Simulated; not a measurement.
## AlRu: single-point calculation

AlRu (2 atoms in the cell), computed with DFT, PBE, plane waves, PAW, no spin polarisation.

The structure derives from a Materials Project entry.

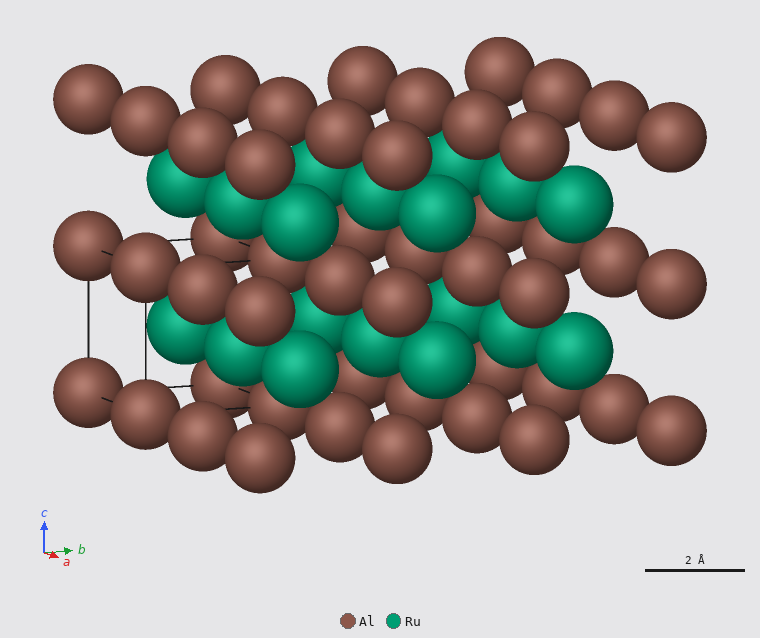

**Figure 1.** The structure as given in the input (spheres-only view of the cell of the calculation, repeated 3 × 3 × 2, seen slightly off an axis).

Key numbers

| quantity | value |
| --- | --- |
| outcome | converged |
| space group (tolerance 0.01 Å) | Pm-3m (221) |
| electrons treated | 19 |
| free energy | −6417.4668 eV |
| Fermi energy | 15.873 eV |
| gap on the k-point mesh | none (metallic) |
| pressure | 0.00 GPa |
| largest force (length of the vector) | under 0.001 eV/Å |
| hardware | 2 threads of Arm Neoverse V1, 24 GiB of memory available, shared host |
| wall time | 1.7 s (CPU time 3.2 s) |
| peak memory | 0.33 GiB |

Settings chosen away from the usual ones: scf.algorithm set to density_mixing; scf.n_extra_bands set to 8.

The input
```yaml
crystal:
  lattice:
    - [3.0040350103, 0.0, 0.0]
    - [0.0, 3.0040350103, 0.0]
    - [0.0, 0.0, 3.0040350103]
  atoms:
    - { symbol: Al, position: [0.0, 0.0, 0.0] }
    - { symbol: Ru, position: [0.5, 0.5, 0.5] }
basis:
  ecutwfc: 420
kpoints:
  mp_grid: { grid: [14, 14, 14] }
hamiltonian:
  xc: pbe
scf:
  occupations: { method: gaussian, width: 0.1 }
  algorithm: density_mixing
  n_extra_bands: 8
output:
  forces: true
  eigenvalues: true
  stress: true
```

Run as:
```bash
dft run input.yaml --threads 2 --pin off --max-ram 5120MiB --backend cpu --events-out ev --progress --plain --runs-dir out
```

The program's output
```
scf.n_extra_bands = 8 over 10 filled bands (N_el = 19.0): the run solves 18 bands
Engine: dft, aarch64-unknown-linux-gnu
Pseudopotentials: kind: paw
Pseudopotential: Al, paw, valence charge 3, recommended cutoff 420 eV (normal), Al.paw
Pseudopotential: Ru, paw, valence charge 16, recommended cutoff 420 eV (normal), Ru.paw
Functional definition: PBE
  parameter kappa = 0.804
  parameter beta = 0.06672455060314922
  exchange = pbe_x(kappa = kappa, mu = beta*pi^2/3)
  correlation = pbe_c(beta = beta)
Crystal: 2 atoms, lattice volume = 27.109 Å³
Basis set: ecut = 420 eV, 515 PW (Γ), exchange–correlation on 48×48×48 points (8 copies of the dense FFT grid, shifted against one another)
Bands: 18, of which v1, the nominal top of the filled ones, is band 10 counted from 1 (9 counted from 0)
Symmetry: 48 space group operations
Space group: Pm-3m (ITA 221), of the structure as read, at distance tolerance 3.0e-5 Å
k-points: 120 of 2744
Non-local potential: Al, projectors of the file, l = 0: 2, l = 1: 2, l = 2: 1
Non-local potential: Ru, projectors of the file, l = 0: 3, l = 1: 2, l = 2: 2, l = 3: 1
PAW form: soft (Blöchl's): semilocal exchange-correlation on the pseudo side does not see the compensation charge
PAW one-centre angular grid: Al, 110 points (default); XC on 64 Gauss nodes
PAW one-centre angular grid: Ru, 590 points (default); XC on 64 Gauss nodes
Initial density: superposition of atomic densities (neutral atoms: chi_scale 0, normalization atom), corrected by the library's trained network
Initial wavefunctions: pseudopotential atomic-orbital guess
Functional: x = pbe(κ = 0.804, μ = 0.2195149727645171), c = pbe(β = 0.06672455060314922)
SCF iter   1: F=—  HF=-6417.467694 eV  |F-HF|=—  |Δ(HF+E_count)|=         —  Δρ=3.58e-3  dr2=3.37e-3  ethr=1.77e-3  ⟨swp⟩=5.0  Hψ=11514  notcnv=0  defer=79
preconditioner: auto → none  [metal: Δε(μ)=0.023 eV  Ē_g=13.002 eV  σ=0.100 eV  W_gap=0.13  n_scr=6 (ndim 8)  ℏωp=23.7 eV  f_vac=0.000  D(μ)=1.95/eV (n_scr^D=18)  sad-step TF]
SCF iter   2: F=—  HF=-6417.467085 eV  |F-HF|=—  |Δ(HF+E_count)|=   6.09e-4  Δρ=2.18e-3  dr2=1.50e-3  ethr=1.77e-5  ⟨swp⟩=2.0  Hψ=3240  notcnv=0  defer=91
SCF iter   3: F=—  HF=-6417.466809 eV  |F-HF|=—  |Δ(HF+E_count)|=   2.75e-4  Δρ=2.98e-4  dr2=1.80e-5  ethr=7.88e-6  ⟨swp⟩=1.6  Hψ=2090  notcnv=0  defer=91
SCF iter   4: F=—  HF=-6417.466786 eV  |F-HF|=—  |Δ(HF+E_count)|=   2.38e-5  Δρ=7.75e-5  dr2=7.98e-7  ethr=9.47e-8  ⟨swp⟩=1.9  Hψ=2252  notcnv=0  defer=91
iter 5 did not close the SCF: its close was put off for the readings that it lacked (scf_convergence_deferred on its scf_iter line)
SCF iter   5: F=-6417.466786 eV  HF=-6417.466786 eV  |F-HF|=1.60e-10  |Δ(HF+E_count)|=   6.18e-9  Δρ=7.33e-6  dr2=3.07e-9  ethr=4.20e-9  ⟨swp⟩=2.4  Hψ=2965  notcnv=0  defer=91
SCF iter   6: F=-6417.466786 eV  HF=-6417.466786 eV  |F-HF|=1.00e-11  |Δ(HF+E_count)|=  4.55e-10  Δρ=1.67e-6  dr2=1.42e-10  ethr=1.62e-11  ⟨swp⟩=5.5  Hψ=7979  notcnv=0
SCF 1 converged in 6 iterations: F = -6417.466786 eV  dr2 = 1.42e-10
  greatest PAW one-centre occupation: 0.998 electrons in one spin orbital (limit 2), on the Ru atom at site 1 (counted from 0), in its partial waves of l = 0
```

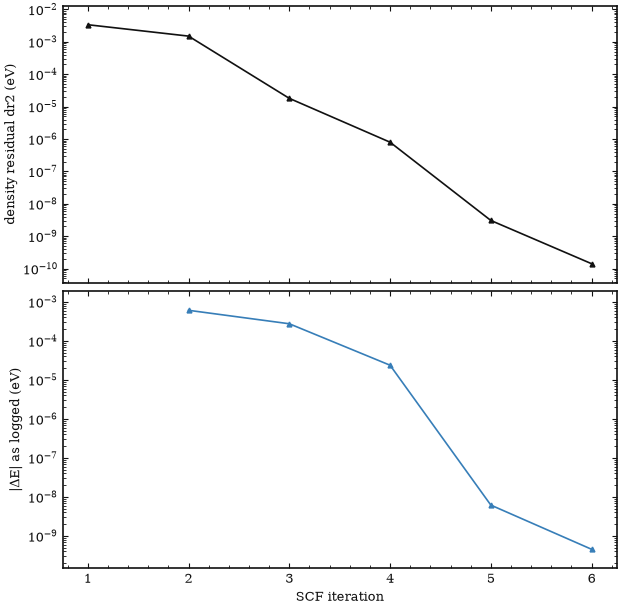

**Figure 2.** Convergence of the self-consistent field: density residual dr2 and size of the energy change against the SCF iteration. The residual falls at every step.

```
SCF converged after 6 iterations
Free energy (F): -6417.466786 eV
Harris-Foulkes:  -6417.466786 eV  (|F-HF|=1.00e-11)
Internal energy: -6417.456950 eV  (E = F + TS)
E sigma→0 (E₀):  -6417.461868 eV
Entropy (-TS):   -0.009835 eV (-4.918 meV/atom)
Fermi energy:    15.872944 eV
--- Per-component energies (eV) ---
  E_band       = -123.912857
  E_kinetic    = 542.641548
  E_local      = -1809.980872  (includes V_loc(G=0)·N_el)
  E_nonlocal   = 354.556445
  E_hartree    = 643.052207
  E_xc         = -231.988901
  E_vxc        = -270.411446  (∫ρ·V_xc dr)
  E_paw        = -3929.170878  (= ΣΔE_a)
  E_vpaw       = -226.822816  (= ΣTr[D̂ρ^β])
  E_aug_tail   = -0.000169  (compensation charges beyond the density's cutoff)
  E_ewald      = -1986.566331
  E_smearing   = -0.009835  (= −TS)
  E_closure    = 0.000000  (closes the sum)
  Σ components = -6417.466786   (vs F -6417.466786, Δ=0.00e0)
--- Forces (eV/Å), atoms counted from 1 ---
  atom   1  Al    -0.00000000    -0.00000000    -0.00000000
  atom   2  Ru     0.00000000     0.00000000     0.00000000
  max |Σ_I F_I| component: 2.24e-29 eV/Å
--- Stress (GPa, compression-positive) ---
       -0.000931       0.000000       0.000000
        0.000000      -0.000931       0.000000
        0.000000       0.000000      -0.000931
  P = ⅓ Tr σ = -0.0009 GPa (-0.009 kbar)
--- Band table (eV; the first three rows and the last of 120) ---
  k-point 0: bands = ["-55.9144", "-25.8667", "-25.8667", "-25.8667", "6.2865", "12.3768", "12.3768", "16.0501", "16.0501", "16.0501", "21.8959", "21.8959", "21.8959", "26.7322", "26.7322", "30.7552", "35.4022", "35.4022"]
  k-point 1: bands = ["-55.9137", "-25.8767", "-25.8659", "-25.8659", "6.3833", "12.4099", "12.4108", "15.9291", "15.9291", "16.0620", "21.4132", "22.0910", "22.0910", "26.5175", "27.1155", "31.0634", "35.0069", "35.0069"]
  k-point 2: bands = ["-55.9116", "-25.9047", "-25.8636", "-25.8636", "6.6693", "12.4813", "12.5083", "15.6206", "15.6206", "16.0954", "20.3918", "22.6215", "22.6215", "25.9554", "27.7970", "32.0351", "34.0180", "34.0180"]
  k-point 119: bands = ["-55.8709", "-26.0197", "-26.0197", "-26.0197", "11.3158", "11.3158", "11.3158", "17.4729", "17.4729", "18.3802", "19.9758", "19.9758", "19.9758", "24.2937", "24.2937", "24.2937", "27.6435", "41.1552"]
```

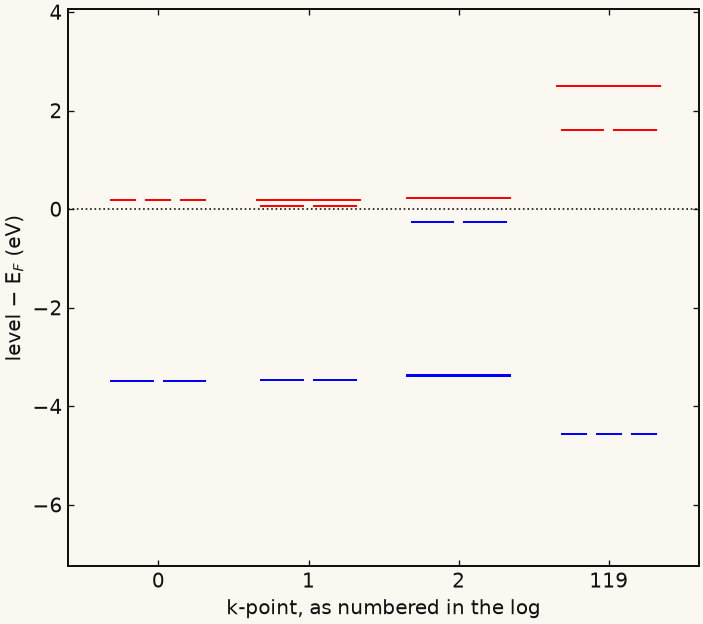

**Figure 3.** Kohn–Sham levels near the Fermi level (dotted) at the few k-points that the log prints; levels within 0.02 eV of each other stand side by side. The system is metallic on the full mesh.
